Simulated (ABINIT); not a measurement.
# Bands of KF along high-symmetry lines

KF in the cubic space group Pm3̄m, with a = 3.259 Å. The plot shows bands computed with LDA in ABINIT (a plane-wave cutoff of 980 eV). Dots are the computed points. Zero is the top of the valence band.

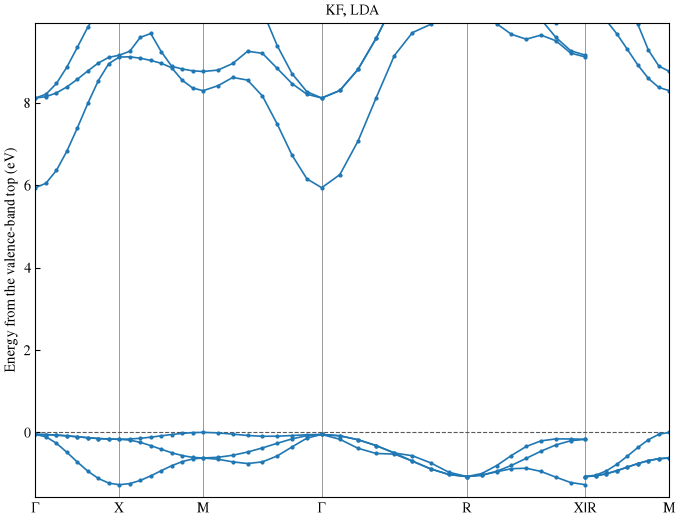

**Where on the path is the highest filled state?** At M.

**Where is the bottom of the conduction band?** At Γ.

**Is the gap on this path direct, and how large is it?** Indirect, 5.94 eV; the smallest vertical gap is 5.99 eV.

LDA as a rule gives too small a gap, so the measured one is probably larger. KF normally takes another structure (Fm3̄m).

Measured cost of this study's runs, whether or not they are used above (ABINIT, LDA, KF, 2 atoms, cutoff 36 Ha), all on 1 thread of Arm Neoverse V1, shared host:

| run | k-mesh | wall time |
| --- | --- | --- |
| SCF | 6×6×6 | 16 s |
| bands | – | 23 s |

Each time is that of one step. Some steps read the files of earlier runs, which need not all be listed here.
